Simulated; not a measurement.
**Charge state +1 of Cd_Mg in MgF2 (P4_2/mnm)**

One charge state (+1) of a substitutional impurity in MgF2 (P4_2/mnm), run in a cell of 72 host atoms with 1 Mg taken out and 1 Cd put in.

Main program and level: unnamed code; plane-wave PAW DFT, PBEsol; relaxation and single points of a defect supercell at fixed charge in a uniform background.

### Step 1. The starting structure

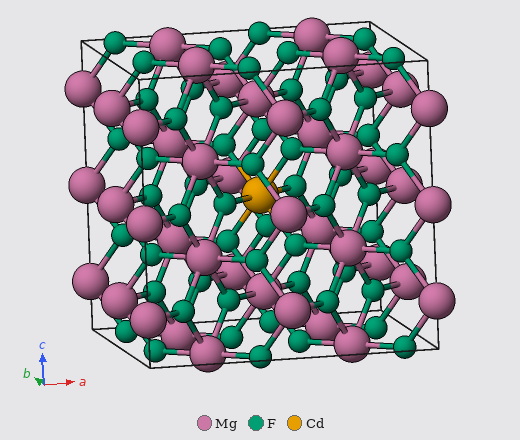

The cell as given, slightly off an axis (magnesium pink, fluorine teal, cadmium orange). Some periodic images of atoms are drawn too.

The cell holds 72 atoms: 23 Mg, 48 F and 1 Cd. Its edges and angles: a = 9.279 Å, b = 9.279 Å, c = 9.191 Å, α = 90.0°, β = 90.0°, γ = 90.0°. It derives from MgF2 (space group P4_2/mnm). Nearest the centre at fractional (0.500, 0.500, 0.667): Cd68 at 0.00 Å, F15 at 1.99 Å, F71 at 1.99 Å, F28 at 2.00 Å, F54 at 2.00 Å, F34 at 2.00 Å, F48 at 2.00 Å, Mg62 at 3.06 Å. The cell carries charge +1.

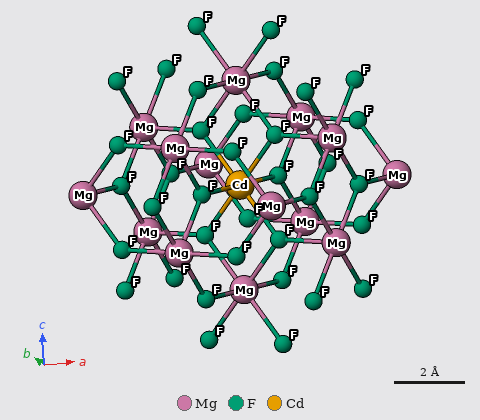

The atoms within 5 Å of the centre.

Screening for the image-charge correction: ε∞ = (2.03, 2.03, 2.06), ε0 = (5.73, 5.73, 4.84), from a response run on this crystal (DFPT, PBEsol) at that run's own cell.

The cell's shortest repeat is 9.2 Å.

The run is spin-polarised, with the moment locked to 1 μB.

### Step 2. Relaxing the atoms, PBEsol

Each atom starts 0.05 Å or so off its site in a random direction: a symmetric start keeps its symmetry, and would miss off-centre moves and Jahn–Teller distortions. Forces are taken at one point at (¼, ¼, ¼). The cell holds 1 electron fewer than the neutral one, with a uniform background that keeps it neutral on the whole. The electron count is odd, so at least one spin is unpaired; this run locks the moment at 1 μB.

A first try with fixed occupations did not converge (80 cycles in all, 2.5 min). This run has a Fermi–Dirac width of 0.01 eV.

Contents of qp1_M1.relax_smeared/input.yaml:

```yaml
crystal:
  lattice:
    - [9.27873723, 0.0, 0.0]
    - [0.0, 9.27873723, 0.0]
    - [0.0, 0.0, 9.19092355]
  atoms:
    - { symbol: Mg, position: [0.25, 0.25, 0.16666667] }
    - { symbol: Mg, position: [0.0, 0.0, 0.0] }
    - { symbol: F, position: [0.34826869, 0.34826869, 0.0] }
    - { symbol: F, position: [0.40173131, 0.09826869, 0.16666667] }
    - { symbol: F, position: [0.15173131, 0.15173131, 0.0] }
    - { symbol: F, position: [0.09826869, 0.40173131, 0.16666667] }
    - { symbol: Mg, position: [0.25, 0.25, 0.5] }
    - { symbol: Mg, position: [0.0, 0.0, 0.33333333] }
    - { symbol: F, position: [0.34826869, 0.34826869, 0.33333333] }
    - { symbol: F, position: [0.40173131, 0.09826869, 0.5] }
    - { symbol: F, position: [0.15173131, 0.15173131, 0.33333333] }
    - { symbol: F, position: [0.09826869, 0.40173131, 0.5] }
    - { symbol: Mg, position: [0.25, 0.25, 0.83333333] }
    - { symbol: Mg, position: [0.0, 0.0, 0.66666667] }
    - { symbol: F, position: [0.34826869, 0.34826869, 0.66666667] }
    - { symbol: F, position: [0.40173131, 0.09826869, 0.83333333] }
    - { symbol: F, position: [0.15173131, 0.15173131, 0.66666667] }
    - { symbol: F, position: [0.09826869, 0.40173131, 0.83333333] }
    - { symbol: Mg, position: [0.25, 0.75, 0.16666667] }
    - { symbol: Mg, position: [0.0, 0.5, 0.0] }
    - { symbol: F, position: [0.34826869, 0.84826869, 0.0] }
    - { symbol: F, position: [0.40173131, 0.59826869, 0.16666667] }
    - { symbol: F, position: [0.15173131, 0.65173131, 0.0] }
    - { symbol: F, position: [0.09826869, 0.90173131, 0.16666667] }
    - { symbol: Mg, position: [0.25, 0.75, 0.5] }
    - { symbol: Mg, position: [0.0, 0.5, 0.33333333] }
    - { symbol: F, position: [0.34826869, 0.84826869, 0.33333333] }
    - { symbol: F, position: [0.40173131, 0.59826869, 0.5] }
    - { symbol: F, position: [0.15173131, 0.65173131, 0.33333333] }
    - { symbol: F, position: [0.09826869, 0.90173131, 0.5] }
    - { symbol: Mg, position: [0.25, 0.75, 0.83333333] }
    - { symbol: Mg, position: [0.0, 0.5, 0.66666667] }
    - { symbol: F, position: [0.34826869, 0.84826869, 0.66666667] }
    - { symbol: F, position: [0.40173131, 0.59826869, 0.83333333] }
    - { symbol: F, position: [0.15173131, 0.65173131, 0.66666667] }
    - { symbol: F, position: [0.09826869, 0.90173131, 0.83333333] }
    - { symbol: Mg, position: [0.75, 0.25, 0.16666667] }
    - { symbol: Mg, position: [0.5, 0.0, 0.0] }
    - { symbol: F, position: [0.84826869, 0.34826869, 0.0] }
    - { symbol: F, position: [0.90173131, 0.09826869, 0.16666667] }
    - { symbol: F, position: [0.65173131, 0.15173131, 0.0] }
    - { symbol: F, position: [0.59826869, 0.40173131, 0.16666667] }
    - { symbol: Mg, position: [0.75, 0.25, 0.5] }
    - { symbol: Mg, position: [0.5, 0.0, 0.33333333] }
    - { symbol: F, position: [0.84826869, 0.34826869, 0.33333333] }
    - { symbol: F, position: [0.90173131, 0.09826869, 0.5] }
    - { symbol: F, position: [0.65173131, 0.15173131, 0.33333333] }
    - { symbol: F, position: [0.59826869, 0.40173131, 0.5] }
    - { symbol: Mg, position: [0.75, 0.25, 0.83333333] }
    - { symbol: Mg, position: [0.5, 0.0, 0.66666667] }
    - { symbol: F, position: [0.84826869, 0.34826869, 0.66666667] }
    - { symbol: F, position: [0.90173131, 0.09826869, 0.83333333] }
    - { symbol: F, position: [0.65173131, 0.15173131, 0.66666667] }
    - { symbol: F, position: [0.59826869, 0.40173131, 0.83333333] }
    - { symbol: Mg, position: [0.75, 0.75, 0.16666667] }
    - { symbol: Mg, position: [0.5, 0.5, 0.0] }
    - { symbol: F, position: [0.84826869, 0.84826869, 0.0] }
    - { symbol: F, position: [0.90173131, 0.59826869, 0.16666667] }
    - { symbol: F, position: [0.65173131, 0.65173131, 0.0] }
    - { symbol: F, position: [0.59826869, 0.90173131, 0.16666667] }
    - { symbol: Mg, position: [0.75, 0.75, 0.5] }
    - { symbol: Mg, position: [0.5, 0.5, 0.33333333] }
    - { symbol: F, position: [0.84826869, 0.84826869, 0.33333333] }
    - { symbol: F, position: [0.90173131, 0.59826869, 0.5] }
    - { symbol: F, position: [0.65173131, 0.65173131, 0.33333333] }
    - { symbol: F, position: [0.59826869, 0.90173131, 0.5] }
    - { symbol: Mg, position: [0.75, 0.75, 0.83333333] }
    - { symbol: Cd, position: [0.5, 0.5, 0.66666667] }
    - { symbol: F, position: [0.84826869, 0.84826869, 0.66666667] }
    - { symbol: F, position: [0.90173131, 0.59826869, 0.83333333] }
    - { symbol: F, position: [0.65173131, 0.65173131, 0.66666667] }
    - { symbol: F, position: [0.59826869, 0.90173131, 0.83333333] }
  host:
    repeats: [2, 2, 3]
    atoms:
      - { symbol: Mg, position: [0.5, 0.5, 0.5] }
      - { symbol: Mg, position: [0.0, 0.0, 0.0] }
      - { symbol: F, position: [0.69653738, 0.69653738, 0.0] }
      - { symbol: F, position: [0.80346262, 0.19653738, 0.5] }
      - { symbol: F, position: [0.30346262, 0.30346262, 0.0] }
      - { symbol: F, position: [0.19653738, 0.80346262, 0.5] }
total_charge: 1
basis:
  ecutwfc: 420
  xc_grid: 2
hamiltonian:
  xc: pbesol
  pseudopotentials: { kind: paw, paw: { folder: soft_1 }, xc_functional: pbe }
kpoints:
  mp_grid: { grid: [1, 1, 1], shift: [0.25, 0.25, 0.25] }
magnetization:
  spin_polarized: true
  initial_magnetization: 1
  spin_locking: { lock_magnetization: hard }
scf:
  occupations: { method: fermi_dirac, width: 0.01 }
  max_iter: 80
output:
  forces: true
  charged_corrections:
    epsilon: [2.03, 2.03, 2.06]
    static_epsilon: [5.73, 5.73, 4.84]
    defect_position: [0.5, 0.5, 0.666667]
relax:
  f_tol: 0.02
  max_steps: 80
  random_displacement: { amplitude: 0.05, seed: 3852 }
checkpoint:
  write: "../qp1_M1.relax_smeared.run"
  compress: false
  write_wavefunctions: true
  write_every: 100000
```

The run is started by

```sh
dft run input.yaml --threads 4 --pin off --max-ram 7536MiB --backend cpu --events-out ev --progress --plain --runs-dir out
```

Numbers of over 12 decimals in the logs are rounded to 6 here.

The program printed:

```text
[... repeated set-up lines and file paths are left out, and long positions are rounded to six places ...]
Engine: dft, aarch64-unknown-linux-gnu
Pseudopotentials: kind: paw
Pseudopotential: Mg, paw, valence charge 10, recommended cutoff 420 eV (normal), soft_1/Mg.paw
Pseudopotential: F, paw, valence charge 7, recommended cutoff 420 eV (normal), soft_1/F.paw
Pseudopotential: Cd, paw, valence charge 20, recommended cutoff 420 eV (normal), soft_1/Cd.paw
Functional definition: PBEsol
  exchange = pbesol_x
  correlation = pbesol_c
Crystal: 72 atoms, lattice volume = 791.292 Å³
Basis set: ecut = 420 eV, 15483 PW (Γ), exchange–correlation on 128×128×128 points (8 copies of the dense FFT grid, shifted against one another)
Bands: 365, of which v1, the nominal top of the filled ones, is band 293 counted from 1 (292 counted from 0)
Symmetry: 1 space group operations
k-points: 1
Non-local potential: Mg, projectors of the file, l = 0: 3, l = 1: 2, l = 2: 1
Non-local potential: F, projectors of the file, l = 0: 2, l = 1: 2, l = 2: 1
Non-local potential: Cd, projectors of the file, l = 0: 3, l = 1: 2, l = 2: 2, l = 3: 1
PAW form: soft (Blöchl's): semilocal exchange-correlation on the pseudo side does not see the compensation charge
PAW frozen core: Mg, regenerated for the run's functional, and the local potential with it (the file was generated under x = pbe(κ = 0.804, μ = 0.219515), c = pbe(β = 0.066725))
PAW frozen core: F, regenerated for the run's functional, and the local potential with it (the file was generated under x = pbe(κ = 0.804, μ = 0.219515), c = pbe(β = 0.066725))
PAW frozen core: Cd, regenerated for the run's functional, and the local potential with it (the file was generated under x = pbe(κ = 0.804, μ = 0.219515), c = pbe(β = 0.066725))
PAW one-centre angular grid: Mg, 110 points (default); XC on 64 Gauss nodes
PAW one-centre angular grid: F, 110 points (default); XC on 64 Gauss nodes
PAW one-centre angular grid: Cd, 590 points (default); XC on 64 Gauss nodes
Initial density: superposition of atomic densities (chi_scale 0.1, normalization cell, long waves kept (reshape's long-wave potential 0.52 eV rms))
Starting moments: Σ|m| = 1 μB on 72 of 72 sites
Initial wavefunctions: pseudopotential atomic-orbital guess
Functional: x = pbesol(κ = 0.804, μ = 0.123457), c = pbesol(β = 0.046)
SCF iter   1: F=—  HF=-90735.125165 eV  |F-HF|=—  |Δ(HF+E_count)|=         —  Δρ=6.52e-2 (↑6.20e-2 ↓6.52e-2)  dr2=9.79e1  dr2_m=2.11e-1  M=1.000 μB ∫|m|=1.051 μB  β_m=0.30  ethr=3.10e-3  ⟨swp⟩=6.0  Hψ=2842  notcnv=0  defer=44
preconditioner: auto → Resta (q_TF=auto, 2.594 Å⁻¹)  ε∞=3.0  [insulator: Δε(μ)=0.195 eV  Ē_g=18.444 eV  σ=0.010 eV  W_gap=1.00  n_scr=250 (ndim 8)  ℏωp=26.2 eV  f_vac=0.006  D(μ)=0.01/eV (n_scr^D=0)  ε∞_Penn≈3.0]
spin=Collinear: Resta preconditioning applied to the charge; magnetization (m = ρ↑ − ρ↓) channel mixes plain (no charge-response kernel on spin).
SCF iter   2: F=—  HF=-90710.970008 eV  |F-HF|=—  |Δ(HF+E_count)|=    2.42e1  Δρ=3.75e-2 (↑3.56e-2 ↓3.75e-2)  dr2=3.76e1  dr2_m=4.04e-2  M=1.000 μB ∫|m|=1.049 μB  β_m=0.49  ethr=3.10e-3  ⟨swp⟩=3.0  Hψ=1438  notcnv=0  defer=136
SCF iter   3: F=—  HF=-90700.414179 eV  |F-HF|=—  |Δ(HF+E_count)|=    1.06e1  Δρ=1.95e-2 (↑1.18e-2 ↓1.95e-2)  dr2=6.08e0  dr2_m=4.13e-1  M=1.000 μB ∫|m|=1.150 μB  β_m=0.56  ethr=3.10e-3  ⟨swp⟩=3.0  Hψ=1440  notcnv=0  defer=136
SCF iter   4: F=—  HF=-90699.519108 eV  |F-HF|=—  |Δ(HF+E_count)|=   8.95e-1  Δρ=1.33e-2 (↑6.90e-3 ↓1.33e-2)  dr2=2.35e0  dr2_m=2.32e-1  M=1.000 μB ∫|m|=1.112 μB  β_m=0.64  ethr=1.04e-3  ⟨swp⟩=2.0  Hψ=1386  notcnv=0  defer=136
SCF iter   5: F=—  HF=-90699.524164 eV  |F-HF|=—  |Δ(HF+E_count)|=   5.06e-3  Δρ=1.42e-2 (↑5.54e-3 ↓1.42e-2)  dr2=2.03e0  dr2_m=1.89e-1  M=1.000 μB ∫|m|=1.101 μB  β_m=0.52  ethr=4.02e-4  ⟨swp⟩=3.0  Hψ=1318  notcnv=0  defer=136
SCF iter   6: F=—  HF=-90699.155855 eV  |F-HF|=—  |Δ(HF+E_count)|=   3.68e-1  Δρ=1.50e-2 (↑1.44e-3 ↓1.50e-2)  dr2=2.76e0  dr2_m=3.96e-1  M=1.000 μB ∫|m|=1.127 μB  β_m=0.59  ethr=3.47e-4  ⟨swp⟩=3.0  Hψ=1001  notcnv=0  defer=136
SCF iter   7: F=—  HF=-90699.116407 eV  |F-HF|=—  |Δ(HF+E_count)|=   3.94e-2  Δρ=6.09e-3 (↑1.52e-3 ↓6.09e-3)  dr2=3.42e-1  dr2_m=6.05e-2  M=1.000 μB ∫|m|=1.093 μB  β_m=0.58  ethr=3.47e-4  ⟨swp⟩=2.0  Hψ=848  notcnv=0  defer=136
SCF iter   8: F=—  HF=-90699.179638 eV  |F-HF|=—  |Δ(HF+E_count)|=   6.32e-2  Δρ=1.03e-2 (↑1.38e-3 ↓1.03e-2)  dr2=8.06e-1  dr2_m=1.62e-1  M=1.000 μB ∫|m|=1.117 μB  β_m=0.39  ethr=5.84e-5  ⟨swp⟩=3.0  Hψ=1076  notcnv=0  defer=136  recentre
SCF iter   9: F=—  HF=-90699.101378 eV  |F-HF|=—  |Δ(HF+E_count)|=   7.83e-2  Δρ=3.10e-3 (↑7.02e-4 ↓3.10e-3)  dr2=1.04e-1  dr2_m=1.38e-2  M=1.000 μB ∫|m|=1.082 μB  β_m=0.52  ethr=5.84e-5  ⟨swp⟩=2.0  Hψ=1236  notcnv=0  defer=136
SCF iter  10: F=—  HF=-90699.110445 eV  |F-HF|=—  |Δ(HF+E_count)|=   9.07e-3  Δρ=6.03e-3 (↑2.84e-4 ↓6.03e-3)  dr2=2.34e-1  dr2_m=6.47e-2  M=1.000 μB ∫|m|=1.090 μB  β_m=0.42  ethr=1.78e-5  ⟨swp⟩=3.0  Hψ=881  notcnv=0  defer=136  recentre
SCF iter  11: F=—  HF=-90699.100312 eV  |F-HF|=—  |Δ(HF+E_count)|=   1.01e-2  Δρ=2.04e-3 (↑2.84e-4 ↓2.04e-3)  dr2=4.07e-2  dr2_m=6.97e-3  M=1.000 μB ∫|m|=1.078 μB  β_m=0.46  ethr=1.78e-5  ⟨swp⟩=2.0  Hψ=752  notcnv=0  defer=136
[...]
relax step   1: F+E_penalty+E_count = -90699.10082072 eV  Δ(F+E_penalty+E_count) = +0.000e0 eV  max|allowed force component| = 2.212e0 eV/Å  Δτ_max = 0.0000 Å  (20 SCF iters, dr2 threshold 1.00e-5 eV, accepted)
[...]
relax step   2: F+E_penalty+E_count = -90700.19531319 eV  Δ(F+E_penalty+E_count) = -1.094e0 eV  max|allowed force component| = 8.368e-1 eV/Å  Δτ_max = 0.0853 Å  (12 SCF iters, dr2 threshold 1.00e-4 eV, accepted)
relax step   3: F+E_penalty+E_count = -90700.70402716 eV  Δ(F+E_penalty+E_count) = -5.087e-1 eV  max|allowed force component| = 1.713e-1 eV/Å  Δτ_max = 0.0865 Å  (15 SCF iters, dr2 threshold 4.38e-5 eV, accepted)
relax step   4: F+E_penalty+E_count = -90700.72394926 eV  Δ(F+E_penalty+E_count) = -1.992e-2 eV  max|allowed force component| = 4.924e-2 eV/Å  Δτ_max = 0.0327 Å  (14 SCF iters, dr2 threshold 1.83e-6 eV, accepted)
[...]
relax step   5: F+E_penalty+E_count = -90700.72526780 eV  Δ(F+E_penalty+E_count) = -1.319e-3 eV  max|allowed force component| = 1.337e-2 eV/Å  Δτ_max = 0.0057 Å  (16 SCF iters, accepted)
NSCF: frozen V_eff on 1 k-points
the band table was solved once a step of the walk had ended and its energy, with any forces and stress, was formed, with the checks that follow a solve (2704 applications of the Hamiltonian). They found nothing against the state; [...]
SCF converged after 16 iterations
Stability checked in part: among states of this total moment the steps that led to this state did not find it unstable. No probe was made; neither looks for a lower state of another moment (fixed_total_moment; see scf.lower_state_search)
Magnetization: 1.0000 μB (293.0000 up, 292.0000 down)
Absolute magnetization: 1.0834 μB (∫|ρ↑−ρ↓|, with the PAW one-centre terms)
Spin contamination: 0.0003 ħ² per cell (⟨S²⟩ above its minimum at these occupations)
Per-site moments (μB) at R_I (Å): [(-0.000157408, 0.820725), (-8.032772594375523e-5, 0.814777), (0.014203, 0.824170), [... 69 left out ...]
Free energy (F): -90700.725268 eV
Harris-Foulkes:  -90700.725268 eV  (|F-HF|=2.10e-9)
Internal energy: -90700.712663 eV  (E = F + TS)
E sigma→0 (E₀):  -90700.718965 eV
Entropy (-TS):   -0.012605 eV (-0.175 meV/atom)
Fermi energy:    2.373908 (↑ 5.755587, ↓ 2.373859) eV
--- Per-component energies (eV) ---
  E_band       = -9969.094039
  E_kinetic    = 11604.849209
  E_local      = -68071.423808  (includes V_loc(G=0)·N_el)
  E_nonlocal   = 8818.339325
  E_hartree    = 24207.141241
  E_xc         = -4426.469059
  E_vxc        = -5711.991544  (∫ρ·V_xc dr)
  E_paw        = -20212.679548  (= ΣΔE_a)
  E_vpaw       = -5023.179114  (= ΣTr[D̂ρ^β])
  E_aug_tail   = 0.029786  (compensation charges beyond the density's cutoff)
  E_ewald      = -42624.232851
  E_core_change = 3.733042  (= ΣΔE_core)
  E_smearing   = -0.012605  (= −TS)
  E_closure    = 0.000000  (closes the sum)
  E_deformation_potential = 13.034078  (in the stress; not in F)
  Σ components = -90700.725268   (vs F -90700.725268, Δ=0.00e0)
--- Forces (eV/Å), atoms counted from 1 ---
  atom   1  Mg     0.00069383     0.00290787    -0.00177942
  atom   2  Mg     0.00113704    -0.00158292    -0.00325729
  [... 12 atoms left out ...]
  atom  15  F     -0.00513389    -0.00499603    -0.00189093
  [... 12 atoms left out ...]
  atom  28  F      0.01237740    -0.00781006     0.00759300
  [... 5 atoms left out ...]
  atom  34  F      0.00359957    -0.00506707    -0.00368920
  atom  35  F     -0.00217862     0.00204251    -0.00116299
  [... 12 atoms left out ...]
  atom  48  F     -0.00370644     0.00752308     0.00345513
  [... 5 atoms left out ...]
  atom  54  F     -0.00574086     0.00435938    -0.00696887
  [... 1 atom left out ...]
  atom  56  Mg     0.00104869     0.00384113    -0.00561172
  [... 5 atoms left out ...]
  atom  62  Mg    -0.00084098    -0.00637003     0.00758544
  [... 5 atoms left out ...]
  atom  68  Cd    -0.00472723    -0.00064758    -0.00483194
  [... 2 atoms left out ...]
  atom  71  F      0.00489794     0.00734111    -0.00018545
  [... 1 atom left out ...]
  max |Σ_I F_I| component: 1.69e-6 eV/Å
--- Charged-cell corrections in eV (Makov–Payne, q = +1.000 e, ε = [5.730, 5.730, 4.840]) ---
  F (periodic)     = -90700.725268  (uncorrected; the corrections below are reported, never added to it)
  E_corr1          = +0.406973  (monopole, q²α_M/2ε̄L, of the cell on which ε is isotropic)
  F Makov-Payne    = -90700.318295  (F + E_corr1; no measured alignment; for a localised charge, not one spread in a band: unchecked)
  no potential alignment in this run, which stands beside a crystal: run the host's input off dft write-host-input, and read the two finished runs by dft place-levels (neither reads a slab, a wire or a sheet, whose cell leaves a vacuum)
--- Band table (eV) ---
  k-point 0 ↑: bands = ["-96.1935", "-67.9340", "-67.9335", "-67.9329", [... 357 left out ...] "18.0664", "18.0983", "18.1767", "18.1940"]
  k-point 0 ↓: bands = ["-96.0908", "-67.9342", "-67.9336", "-67.9331", [... 357 left out ...] "18.0735", "18.1041", "18.1834", "18.1991"]
--- Relaxed structure (5 steps of the walk, 5 accepted, 0 SCFs on fresh bases) ---
  F+E_penalty+E_count = -90700.72526780 eV   max|allowed force component| = 1.337e-2 eV/Å
  atoms:
    - { symbol: Mg, position: [0.250431, 0.249825, 0.165737] }
    - { symbol: Mg, position: [1.856725738514592e-5, -0.000417, 0.000259] }
    [... 12 atoms left out ...]
    - { symbol: F, position: [0.338847, 0.338322, 0.665278] }
    [... 12 atoms left out ...]
    - { symbol: F, position: [0.397976, 0.604411, 0.482198] }
    [... 5 atoms left out ...]
    - { symbol: F, position: [0.395157, 0.601379, 0.848602] }
    - { symbol: F, position: [0.154754, 0.649454, 0.665372] }
    [... 12 atoms left out ...]
    - { symbol: F, position: [0.604874, 0.397420, 0.482239] }
    [... 5 atoms left out ...]
    - { symbol: F, position: [0.601975, 0.394393, 0.848828] }
    [... 1 atom left out ...]
    - { symbol: Mg, position: [0.499932, 0.499255, 0.005267] }
    [... 5 atoms left out ...]
    - { symbol: Mg, position: [0.500055, 0.499676, 0.325650] }
    [... 5 atoms left out ...]
    - { symbol: Cd, position: [0.500115, 0.499388, 0.665485] }
    [... 2 atoms left out ...]
    - { symbol: F, position: [0.661328, 0.660445, 0.665670] }
    [... 1 atom left out ...]
```

Elapsed: 4 min, on 4 threads of Arm Neoverse V1, shared host; peak memory 3.2 GiB; 16 min of CPU time.

(Continued in part 2 of 2.)

[Logs are printed without paths, hosts, clocks, repeated set-up lines and the standing remarks that a program may print on its own settings, such as how far it seeks lower states.]

[Hosts, paths, dates, database ids (printed as entryN), source tags and the programs' standing remarks are cut or masked in the printed files.]

[A defect's name tells the site on which it was built; relaxed atoms can leave that site.]

[For some hosts the program warned that the k-mesh of the response run may be too coarse for force constants and the static dielectric constant; such warnings are not shown here.]
